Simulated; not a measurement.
# Si2C (triplet): SPW92, PBE, r2SCAN, PBE0, B3LYP, BHLYP over vertical spin and charge gaps and displaced geometries, cc-pVDZ, part 2 of 3

Gaussian basis; cc-pVDZ, all electrons in the functionals. Earlier steps stand in the parts before.

### 16 r2SCAN, charge 1, quartet

Input file in.yaml:

```yaml
crystal:
  periodic: [false, false, false]
  atoms:
    - {symbol: C, position_ang: [0.000000, -1.134324, -0.058627]}
    - {symbol: Si, position_ang: [0.000000, 0.227422, 1.155842]}
    - {symbol: Si, position_ang: [0.000000, 0.257669, -1.130771]}
basis:
  gaussian: {orbitals: cc-pVDZ}
total_charge: 1
magnetization: {spin_polarized: true, initial_magnetization: 3}
hamiltonian: {xc: {name: r2SCAN}}
output: {forces: true}
```

On the command line:

```bash
$ dft run in.yaml --threads 1 --pin off --events-out ev --progress --plain --max-ram 2393MiB
```

Log:

```text
Functional definition: r2SCAN
  name "r2SCAN"
  cite "Furness, Kaplan, Ning, Perdew & Sun, J. Phys. Chem. Lett. 11, 8208 (2020) doi:10.1021/acs.jpclett.0c02405"
  cite "Furness, Kaplan, Ning, Perdew & Sun, J. Phys. Chem. Lett. 11, 9248 (2020) doi:10.1021/acs.jpclett.0c03077"
  parent r2scan
  parameter k0 = 0.174
  parameter k1 = 0.065
  parameter a1 = 4.9479
  exchange = r2scan_x(k0 = k0, k1 = k1, a1 = a1)
  correlation = r2scan_c
503 factors; integrals over basis functions are off by at most 8.2e-4 eV
mean field evaluation 1: about -16753.7962 eV, gradient 6.1e1 eV
mean field evaluation 2: about -16660.6212 eV, gradient 8.9e1 eV
mean field evaluation 4: about -16774.7839 eV, gradient 1.1e1 eV
mean field evaluation 8: about -16775.8763 eV, gradient 2.7e-1 eV
mean field evaluation 16: about -16775.8788 eV, gradient 4.7e-4 eV
mean field -16775.87878250 eV, -616.5021741580 hartree, gradient 3.6e-5 eV, S^2 3.770106; 2 other end points of the search recorded, 0 dependent functions left out
the calculation of the forces begins
reference -16775.87879225 eV, -616.5021745160 hartree; 18, 15 occupied and 32, 35 virtual orbitals, 503 factors
Total energy: -16775.87879225 eV, -616.5021745160 hartree
Atom 0 at     0.000000    -1.134324    -0.058627 Å, force    -0.000000    -1.842520     0.915304 eV/Å
Atom 1 at     0.000000     0.227422     1.155842 Å, force    -0.000000     0.305155     0.118320 eV/Å
Atom 2 at     0.000000     0.257669    -1.130771 Å, force     0.000000     1.537365    -1.033624 eV/Å
Dipole moment:    -0.000000     0.315335     0.039058 e Å
```

Run time: 5.5 s. Hardware: 1 thread of Arm Neoverse V1, shared host.

From the report: ⟨S²⟩ of the determinant 3.770 (pure quartet: 3.75).

From charge 0, triplet: +850.9 kJ/mol.

### 17 r2SCAN, displaced geometry v1

Input file in.yaml:

```yaml
crystal:
  periodic: [false, false, false]
  atoms:
    - {symbol: C, position_ang: [-0.019071, -1.145456, -0.031885]}
    - {symbol: Si, position_ang: [-0.019904, 0.200147, 1.171431]}
    - {symbol: Si, position_ang: [0.028060, 0.289704, -1.157795]}
basis:
  gaussian: {orbitals: cc-pVDZ}
magnetization: {spin_polarized: true, initial_magnetization: 2}
hamiltonian: {xc: {name: r2SCAN}}
```

Launched as before.

Log (excerpt; [...] marks lines left out):

```text
Functional definition: r2SCAN
  name "r2SCAN"
  cite "Furness, Kaplan, Ning, Perdew & Sun, J. Phys. Chem. Lett. 11, 8208 (2020) doi:10.1021/acs.jpclett.0c02405"
  cite "Furness, Kaplan, Ning, Perdew & Sun, J. Phys. Chem. Lett. 11, 9248 (2020) doi:10.1021/acs.jpclett.0c03077"
  parent r2scan
[...]
503 factors; integrals over basis functions are off by at most 8.6e-4 eV
[...]
mean field -16784.71343308 eV, -616.8268415784 hartree, gradient 1.5e-5 eV, S^2 2.015620; 8 other end points of the search recorded, 0 dependent functions left out
reference -16784.71344188 eV, -616.8268419017 hartree; 18, 16 occupied and 32, 34 virtual orbitals, 503 factors
Total energy: -16784.71344188 eV, -616.8268419017 hartree
```

Wall time 17 s (1 thread of Arm Neoverse V1, shared host).

From the report: ⟨S²⟩ of the determinant 2.016 (pure triplet: 2.00).

From charge 0, triplet: -1.5 kJ/mol.

### 18 r2SCAN, displaced geometry v2

Input file in.yaml:

```yaml
crystal:
  periodic: [false, false, false]
  atoms:
    - {symbol: C, position_ang: [0.104269, -1.127867, -0.064809]}
    - {symbol: Si, position_ang: [-0.060605, 0.242253, 1.161254]}
    - {symbol: Si, position_ang: [0.016015, 0.240076, -1.133539]}
basis:
  gaussian: {orbitals: cc-pVDZ}
magnetization: {spin_polarized: true, initial_magnetization: 2}
hamiltonian: {xc: {name: r2SCAN}}
```

Launched as before.

Log (excerpt; [...] marks lines left out):

```text
Functional definition: r2SCAN
  name "r2SCAN"
  cite "Furness, Kaplan, Ning, Perdew & Sun, J. Phys. Chem. Lett. 11, 8208 (2020) doi:10.1021/acs.jpclett.0c02405"
  cite "Furness, Kaplan, Ning, Perdew & Sun, J. Phys. Chem. Lett. 11, 9248 (2020) doi:10.1021/acs.jpclett.0c03077"
  parent r2scan
[...]
503 factors; integrals over basis functions are off by at most 8.3e-4 eV
[...]
mean field -16784.69029614 eV, -616.8259913113 hartree, gradient 9.7e-6 eV, S^2 2.015029; 3 other end points of the search recorded, 0 dependent functions left out
reference -16784.69030492 eV, -616.8259916342 hartree; 18, 16 occupied and 32, 34 virtual orbitals, 503 factors
Total energy: -16784.69030492 eV, -616.8259916342 hartree
```

Wall time 8.5 s (1 thread of Arm Neoverse V1, shared host).

From the report: ⟨S²⟩ of the determinant 2.015 (pure triplet: 2.00).

From charge 0, triplet: +0.7 kJ/mol.

### 19 PBE0, charge 0, triplet

Input file in.yaml:

```yaml
crystal:
  periodic: [false, false, false]
  atoms:
    - {symbol: C, position_ang: [0.000000, -1.134324, -0.058627]}
    - {symbol: Si, position_ang: [0.000000, 0.227422, 1.155842]}
    - {symbol: Si, position_ang: [0.000000, 0.257669, -1.130771]}
basis:
  gaussian: {orbitals: cc-pVDZ}
magnetization: {spin_polarized: true, initial_magnetization: 2}
hamiltonian: {xc: {name: PBE0}}
output: {forces: true, orbitals: {seedname: orbitals}}
```

Launched as before.

Log:

```text
Functional definition: PBE0
  name "PBE0"
  cite "Adamo & Barone, J. Chem. Phys. 110, 6158 (1999) doi:10.1063/1.478522"
  cite "Perdew, Burke & Ernzerhof, Phys. Rev. Lett. 77, 3865 (1996) doi:10.1103/PhysRevLett.77.3865"
  parent pbe
  parameter a = 0.25
  parameter kappa = 0.804
  parameter beta = 0.06672455060314922
  exchange = (1 - a)*pbe_x(kappa = kappa, mu = beta*pi^2/3) + a*exact_x
  correlation = pbe_c(beta = beta)
503 factors; integrals over basis functions are off by at most 8.2e-4 eV
mean field evaluation 1: about -16769.5015 eV, gradient 4.0e1 eV
mean field evaluation 2: about -16716.5080 eV, gradient 7.5e1 eV
mean field evaluation 4: about -16778.4180 eV, gradient 5.2e0 eV
mean field evaluation 8: about -16778.6945 eV, gradient 2.4e-1 eV
mean field evaluation 16: about -16778.7988 eV, gradient 1.8e-2 eV
mean field evaluation 32: about -16778.7988 eV, gradient 1.8e-5 eV
mean field -16778.79880714 eV, -616.6094830840 hartree, gradient 1.8e-6 eV, S^2 2.012283; 3 other end points of the search recorded, 0 dependent functions left out
the calculation of the forces begins
reference -16778.79882685 eV, -616.6094838084 hartree; 18, 16 occupied and 32, 34 virtual orbitals, 503 factors
Total energy: -16778.79882685 eV, -616.6094838084 hartree
Atom 0 at     0.000000    -1.134324    -0.058627 Å, force     0.000000    -0.683985     0.030477 eV/Å
Atom 1 at     0.000000     0.227422     1.155842 Å, force     0.000000     0.295389     0.511350 eV/Å
Atom 2 at     0.000000     0.257669    -1.130771 Å, force    -0.000000     0.388596    -0.541827 eV/Å
Dipole moment:    -0.000000     0.380042    -0.094699 e Å
```

Run time: 4.9 s. Hardware: 1 thread of Arm Neoverse V1, shared host.

From the report: ⟨S²⟩ of the determinant 2.012 (pure triplet: 2.00).

### 20 PBE0, charge 0, singlet

Changes to in.yaml since step 19:

```diff
@@ -8,4 +8,4 @@
   gaussian: {orbitals: cc-pVDZ}
-magnetization: {spin_polarized: true, initial_magnetization: 2}
+magnetization: {spin_polarized: true, initial_magnetization: 0}
 hamiltonian: {xc: {name: PBE0}}
-output: {forces: true, orbitals: {seedname: orbitals}}
+output: {orbitals: {seedname: orbitals}}
```

The command is unchanged.

Log (excerpt; [...] marks lines left out):

```text
Functional definition: PBE0
  name "PBE0"
  cite "Adamo & Barone, J. Chem. Phys. 110, 6158 (1999) doi:10.1063/1.478522"
  cite "Perdew, Burke & Ernzerhof, Phys. Rev. Lett. 77, 3865 (1996) doi:10.1103/PhysRevLett.77.3865"
  parent pbe
[...]
503 factors; integrals over basis functions are off by at most 8.2e-4 eV
[...]
mean field -16779.75848908 eV, -616.6447507448 hartree, gradient 2.9e-6 eV, S^2 0.000000; 3 other end points of the search recorded, 0 dependent functions left out
reference -16779.75850828 eV, -616.6447514506 hartree; 17, 17 occupied and 33, 33 virtual orbitals, 503 factors
Total energy: -16779.75850828 eV, -616.6447514506 hartree
```

It took 3.4 s on 1 thread of Arm Neoverse V1, shared host.

From the report: ⟨S²⟩ of the determinant 0.000 (pure singlet: 0.00).

From charge 0, triplet: -92.6 kJ/mol.

The fields below are evaluated on a grid from the run's orbitals.

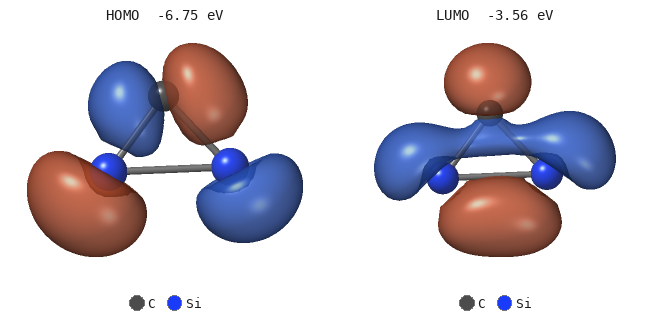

Frontier orbitals at PBE0/cc-pVDZ (alpha spin); each surface holds 70 % of the orbital's density, blue and red mark the sign.

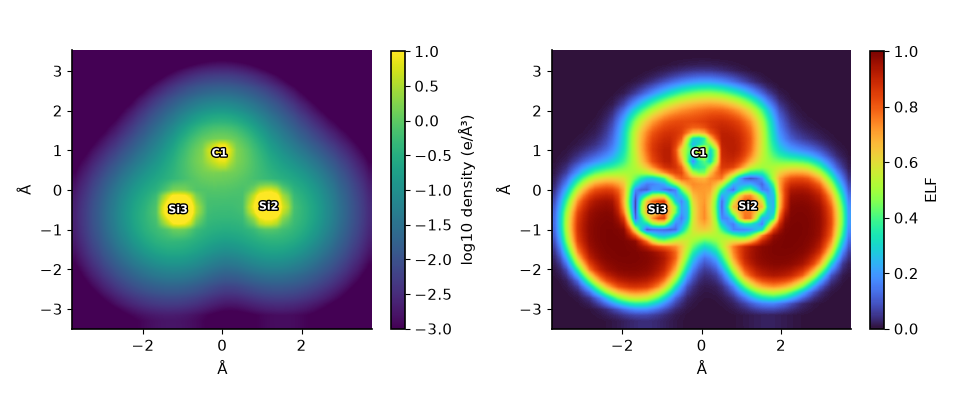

Density (left) and ELF (right) in a plane through or near 3 of the atoms.

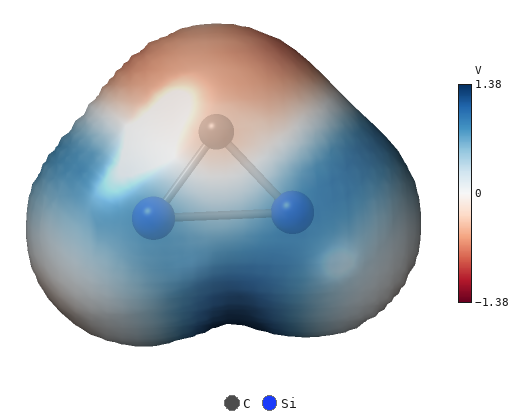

Electrostatic potential on the surface of density 0.002 e/bohr³; red is low, blue high. It runs from -0.68 V near C1 to 1.38 V near Si2.

### 21 PBE0, charge 0, quintet

Changes to in.yaml since step 20:

```diff
@@ -8,4 +8,4 @@
   gaussian: {orbitals: cc-pVDZ}
-magnetization: {spin_polarized: true, initial_magnetization: 0}
+magnetization: {spin_polarized: true, initial_magnetization: 4}
 hamiltonian: {xc: {name: PBE0}}
-output: {orbitals: {seedname: orbitals}}
+output: {forces: true, orbitals: {seedname: orbitals}}
```

Launched as before.

Log:

```text
Functional definition: PBE0
  name "PBE0"
  cite "Adamo & Barone, J. Chem. Phys. 110, 6158 (1999) doi:10.1063/1.478522"
  cite "Perdew, Burke & Ernzerhof, Phys. Rev. Lett. 77, 3865 (1996) doi:10.1103/PhysRevLett.77.3865"
  parent pbe
  parameter a = 0.25
  parameter kappa = 0.804
  parameter beta = 0.06672455060314922
  exchange = (1 - a)*pbe_x(kappa = kappa, mu = beta*pi^2/3) + a*exact_x
  correlation = pbe_c(beta = beta)
503 factors; integrals over basis functions are off by at most 8.2e-4 eV
mean field evaluation 1: about -16768.3957 eV, gradient 3.5e1 eV
mean field evaluation 2: about -16739.6365 eV, gradient 6.3e1 eV
mean field evaluation 4: about -16775.3543 eV, gradient 9.3e0 eV
mean field evaluation 8: about -16776.0977 eV, gradient 4.1e-1 eV
mean field evaluation 16: about -16776.2266 eV, gradient 1.0e-1 eV
mean field evaluation 32: about -16776.1187 eV, gradient 4.8e-1 eV
mean field -16776.22677223 eV, -616.5149625447 hartree, gradient 1.4e-5 eV, S^2 6.020920; 4 other end points of the search recorded, 0 dependent functions left out
the calculation of the forces begins
reference -16776.22679383 eV, -616.5149633384 hartree; 19, 15 occupied and 31, 35 virtual orbitals, 503 factors
Total energy: -16776.22679383 eV, -616.5149633384 hartree
Atom 0 at     0.000000    -1.134324    -0.058627 Å, force     0.000000    -1.525553    -0.208174 eV/Å
Atom 1 at     0.000000     0.227422     1.155842 Å, force    -0.000000     0.817376     1.863539 eV/Å
Atom 2 at     0.000000     0.257669    -1.130771 Å, force    -0.000000     0.708177    -1.655365 eV/Å
Dipole moment:    -0.000000     0.244455    -0.104686 e Å
```

Wall time 3.5 s (1 thread of Arm Neoverse V1, shared host).

From the report: ⟨S²⟩ of the determinant 6.021 (pure quintet: 6.00).

From charge 0, triplet: +248.2 kJ/mol.

### 22 PBE0, charge 1, doublet

Changes to in.yaml since step 21:

```diff
@@ -8,3 +8,4 @@
   gaussian: {orbitals: cc-pVDZ}
-magnetization: {spin_polarized: true, initial_magnetization: 4}
+total_charge: 1
+magnetization: {spin_polarized: true, initial_magnetization: 1}
 hamiltonian: {xc: {name: PBE0}}
```

Same command.

Log:

```text
Functional definition: PBE0
  name "PBE0"
  cite "Adamo & Barone, J. Chem. Phys. 110, 6158 (1999) doi:10.1063/1.478522"
  cite "Perdew, Burke & Ernzerhof, Phys. Rev. Lett. 77, 3865 (1996) doi:10.1103/PhysRevLett.77.3865"
  parent pbe
  parameter a = 0.25
  parameter kappa = 0.804
  parameter beta = 0.06672455060314922
  exchange = (1 - a)*pbe_x(kappa = kappa, mu = beta*pi^2/3) + a*exact_x
  correlation = pbe_c(beta = beta)
503 factors; integrals over basis functions are off by at most 8.2e-4 eV
mean field evaluation 1: about -16747.0219 eV, gradient 6.4e1 eV
mean field evaluation 2: about -16671.5396 eV, gradient 8.6e1 eV
mean field evaluation 4: about -16769.2402 eV, gradient 1.3e1 eV
mean field evaluation 8: about -16770.7709 eV, gradient 3.5e-1 eV
mean field evaluation 16: about -16770.9050 eV, gradient 1.2e-1 eV
mean field evaluation 32: about -16770.6915 eV, gradient 2.2e0 eV
mean field -16770.91096492 eV, -616.3196102292 hartree, gradient 3.0e-5 eV, S^2 0.939517; 5 other end points of the search recorded, 0 dependent functions left out
the calculation of the forces begins
reference -16770.91098442 eV, -616.3196109456 hartree; 17, 16 occupied and 33, 34 virtual orbitals, 503 factors
Total energy: -16770.91098442 eV, -616.3196109456 hartree
Atom 0 at     0.000000    -1.134324    -0.058627 Å, force     0.000000     1.894193     0.333645 eV/Å
Atom 1 at     0.000000     0.227422     1.155842 Å, force     0.000000    -1.109376     1.369846 eV/Å
Atom 2 at     0.000000     0.257669    -1.130771 Å, force    -0.000000    -0.784817    -1.703491 eV/Å
Dipole moment:    -0.000000     0.384363    -0.045447 e Å
```

Run time: 4.5 s. Hardware: 1 thread of Arm Neoverse V1, shared host.

From the report: ⟨S²⟩ of the determinant 0.940 (pure doublet: 0.75).

From charge 0, triplet: +761.1 kJ/mol.

### 23 PBE0, charge 1, quartet

Changes to in.yaml since step 22:

```diff
@@ -9,3 +9,3 @@
 total_charge: 1
-magnetization: {spin_polarized: true, initial_magnetization: 1}
+magnetization: {spin_polarized: true, initial_magnetization: 3}
 hamiltonian: {xc: {name: PBE0}}
```

The command is unchanged.

Log:

```text
Functional definition: PBE0
  name "PBE0"
  cite "Adamo & Barone, J. Chem. Phys. 110, 6158 (1999) doi:10.1063/1.478522"
  cite "Perdew, Burke & Ernzerhof, Phys. Rev. Lett. 77, 3865 (1996) doi:10.1103/PhysRevLett.77.3865"
  parent pbe
  parameter a = 0.25
  parameter kappa = 0.804
  parameter beta = 0.06672455060314922
  exchange = (1 - a)*pbe_x(kappa = kappa, mu = beta*pi^2/3) + a*exact_x
  correlation = pbe_c(beta = beta)
503 factors; integrals over basis functions are off by at most 8.2e-4 eV
mean field evaluation 1: about -16752.4503 eV, gradient 5.4e1 eV
mean field evaluation 2: about -16687.4638 eV, gradient 8.3e1 eV
mean field evaluation 4: about -16769.3416 eV, gradient 7.9e0 eV
mean field evaluation 8: about -16769.8716 eV, gradient 5.0e-1 eV
mean field evaluation 16: about -16769.9774 eV, gradient 1.9e-3 eV
mean field -16769.97735419 eV, -616.2853006676 hartree, gradient 3.9e-5 eV, S^2 3.765252; 3 other end points of the search recorded, 0 dependent functions left out
the calculation of the forces begins
reference -16769.97737495 eV, -616.2853014303 hartree; 18, 15 occupied and 32, 35 virtual orbitals, 503 factors
Total energy: -16769.97737495 eV, -616.2853014303 hartree
Atom 0 at     0.000000    -1.134324    -0.058627 Å, force     0.000000    -1.821196     0.915746 eV/Å
Atom 1 at     0.000000     0.227422     1.155842 Å, force     0.000000     0.294414     0.154153 eV/Å
Atom 2 at     0.000000     0.257669    -1.130771 Å, force    -0.000000     1.526782    -1.069899 eV/Å
Dipole moment:    -0.000000     0.327350     0.039228 e Å
```

Wall time 2.6 s (1 thread of Arm Neoverse V1, shared host).

From the report: ⟨S²⟩ of the determinant 3.765 (pure quartet: 3.75).

From charge 0, triplet: +851.1 kJ/mol.

### 24 PBE0, displaced geometry v1

Input file in.yaml:

```yaml
crystal:
  periodic: [false, false, false]
  atoms:
    - {symbol: C, position_ang: [-0.019071, -1.145456, -0.031885]}
    - {symbol: Si, position_ang: [-0.019904, 0.200147, 1.171431]}
    - {symbol: Si, position_ang: [0.028060, 0.289704, -1.157795]}
basis:
  gaussian: {orbitals: cc-pVDZ}
magnetization: {spin_polarized: true, initial_magnetization: 2}
hamiltonian: {xc: {name: PBE0}}
output: {orbitals: {seedname: orbitals}}
```

Same command.

Log (excerpt; [...] marks lines left out):

```text
Functional definition: PBE0
  name "PBE0"
  cite "Adamo & Barone, J. Chem. Phys. 110, 6158 (1999) doi:10.1063/1.478522"
  cite "Perdew, Burke & Ernzerhof, Phys. Rev. Lett. 77, 3865 (1996) doi:10.1103/PhysRevLett.77.3865"
  parent pbe
[...]
503 factors; integrals over basis functions are off by at most 8.6e-4 eV
[...]
mean field -16778.80650225 eV, -616.6097658743 hartree, gradient 1.2e-5 eV, S^2 2.012796; 4 other end points of the search recorded, 0 dependent functions left out
reference -16778.80652196 eV, -616.6097665984 hartree; 18, 16 occupied and 32, 34 virtual orbitals, 503 factors
Total energy: -16778.80652196 eV, -616.6097665984 hartree
```

Run time: 3.9 s. Hardware: 1 thread of Arm Neoverse V1, shared host.

From the report: ⟨S²⟩ of the determinant 2.013 (pure triplet: 2.00).

From charge 0, triplet: -0.7 kJ/mol.

### 25 PBE0, displaced geometry v2

Input file in.yaml:

```yaml
crystal:
  periodic: [false, false, false]
  atoms:
    - {symbol: C, position_ang: [0.104269, -1.127867, -0.064809]}
    - {symbol: Si, position_ang: [-0.060605, 0.242253, 1.161254]}
    - {symbol: Si, position_ang: [0.016015, 0.240076, -1.133539]}
basis:
  gaussian: {orbitals: cc-pVDZ}
magnetization: {spin_polarized: true, initial_magnetization: 2}
hamiltonian: {xc: {name: PBE0}}
output: {orbitals: {seedname: orbitals}}
```

The command is unchanged.

Log (excerpt; [...] marks lines left out):

```text
Functional definition: PBE0
  name "PBE0"
  cite "Adamo & Barone, J. Chem. Phys. 110, 6158 (1999) doi:10.1063/1.478522"
  cite "Perdew, Burke & Ernzerhof, Phys. Rev. Lett. 77, 3865 (1996) doi:10.1103/PhysRevLett.77.3865"
  parent pbe
[...]
503 factors; integrals over basis functions are off by at most 8.3e-4 eV
[...]
mean field -16778.79683711 eV, -616.6094106869 hartree, gradient 1.3e-5 eV, S^2 2.012182; 4 other end points of the search recorded, 0 dependent functions left out
reference -16778.79685695 eV, -616.6094114160 hartree; 18, 16 occupied and 32, 34 virtual orbitals, 503 factors
Total energy: -16778.79685695 eV, -616.6094114160 hartree
```

Wall time 3.5 s (1 thread of Arm Neoverse V1, shared host).

From the report: ⟨S²⟩ of the determinant 2.012 (pure triplet: 2.00).

From charge 0, triplet: +0.2 kJ/mol.

### 26 B3LYP, charge 0, triplet

Input file in.yaml:

```yaml
crystal:
  periodic: [false, false, false]
  atoms:
    - {symbol: C, position_ang: [0.000000, -1.134324, -0.058627]}
    - {symbol: Si, position_ang: [0.000000, 0.227422, 1.155842]}
    - {symbol: Si, position_ang: [0.000000, 0.257669, -1.130771]}
basis:
  gaussian: {orbitals: cc-pVDZ}
magnetization: {spin_polarized: true, initial_magnetization: 2}
hamiltonian: {xc: {name: B3LYP}}
```

Launched as before.

Log (excerpt; [...] marks lines left out):

```text
Functional definition: B3LYP
  name "B3LYP"
  cite "Stephens, Devlin, Chabalowski & Frisch, J. Phys. Chem. 98, 11623 (1994) doi:10.1021/j100096a001"
  cite "Becke, Phys. Rev. A 38, 3098 (1988) doi:10.1103/PhysRevA.38.3098"
  cite "Lee, Yang & Parr, Phys. Rev. B 37, 785 (1988) doi:10.1103/PhysRevB.37.785"
  cite "Vosko, Wilk & Nusair, Can. J. Phys. 58, 1200 (1980) doi:10.1139/p80-159"
[...]
503 factors; integrals over basis functions are off by at most 8.2e-4 eV
[...]
mean field -16787.58760018 eV, -616.9324652712 hartree, gradient 2.6e-5 eV, S^2 2.009811; 3 other end points of the search recorded, 0 dependent functions left out
reference -16787.58778740 eV, -616.9324721511 hartree; 18, 16 occupied and 32, 34 virtual orbitals, 503 factors
Total energy: -16787.58778740 eV, -616.9324721511 hartree
```

Run time: 2.9 s. Hardware: 1 thread of Arm Neoverse V1, shared host.

From the report: ⟨S²⟩ of the determinant 2.010 (pure triplet: 2.00).

### 27 B3LYP, charge 0, singlet

Changes to in.yaml since step 26:

```diff
@@ -8,3 +8,3 @@
   gaussian: {orbitals: cc-pVDZ}
-magnetization: {spin_polarized: true, initial_magnetization: 2}
+magnetization: {spin_polarized: true, initial_magnetization: 0}
 hamiltonian: {xc: {name: B3LYP}}
```

The command is unchanged.

Log (excerpt; [...] marks lines left out):

```text
Functional definition: B3LYP
  name "B3LYP"
  cite "Stephens, Devlin, Chabalowski & Frisch, J. Phys. Chem. 98, 11623 (1994) doi:10.1021/j100096a001"
  cite "Becke, Phys. Rev. A 38, 3098 (1988) doi:10.1103/PhysRevA.38.3098"
  cite "Lee, Yang & Parr, Phys. Rev. B 37, 785 (1988) doi:10.1103/PhysRevB.37.785"
  cite "Vosko, Wilk & Nusair, Can. J. Phys. 58, 1200 (1980) doi:10.1139/p80-159"
[...]
503 factors; integrals over basis functions are off by at most 8.2e-4 eV
[...]
mean field -16788.63062831 eV, -616.9707958479 hartree, gradient 2.0e-5 eV, S^2 0.000000; 3 other end points of the search recorded, 0 dependent functions left out
reference -16788.63081451 eV, -616.9708026905 hartree; 17, 17 occupied and 33, 33 virtual orbitals, 503 factors
Total energy: -16788.63081451 eV, -616.9708026905 hartree
```

Run time: 2.9 s. Hardware: 1 thread of Arm Neoverse V1, shared host.

From the report: ⟨S²⟩ of the determinant 0.000 (pure singlet: 0.00).

From charge 0, triplet: -100.6 kJ/mol.

### 28 B3LYP, charge 0, quintet

Changes to in.yaml since step 27:

```diff
@@ -8,3 +8,3 @@
   gaussian: {orbitals: cc-pVDZ}
-magnetization: {spin_polarized: true, initial_magnetization: 0}
+magnetization: {spin_polarized: true, initial_magnetization: 4}
 hamiltonian: {xc: {name: B3LYP}}
```

The command is unchanged.

Log (excerpt; [...] marks lines left out):

```text
Functional definition: B3LYP
  name "B3LYP"
  cite "Stephens, Devlin, Chabalowski & Frisch, J. Phys. Chem. 98, 11623 (1994) doi:10.1021/j100096a001"
  cite "Becke, Phys. Rev. A 38, 3098 (1988) doi:10.1103/PhysRevA.38.3098"
  cite "Lee, Yang & Parr, Phys. Rev. B 37, 785 (1988) doi:10.1103/PhysRevB.37.785"
  cite "Vosko, Wilk & Nusair, Can. J. Phys. 58, 1200 (1980) doi:10.1139/p80-159"
[...]
503 factors; integrals over basis functions are off by at most 8.2e-4 eV
[...]
mean field -16784.80435869 eV, -616.8301830327 hartree, gradient 1.7e-5 eV, S^2 6.011001; 5 other end points of the search recorded, 0 dependent functions left out
reference -16784.80454417 eV, -616.8301898491 hartree; 19, 15 occupied and 31, 35 virtual orbitals, 503 factors
Total energy: -16784.80454417 eV, -616.8301898491 hartree
```

Run time: 4.9 s. Hardware: 1 thread of Arm Neoverse V1, shared host.

From the report: ⟨S²⟩ of the determinant 6.011 (pure quintet: 6.00).

From charge 0, triplet: +268.5 kJ/mol.

[end of part 2 of 3]
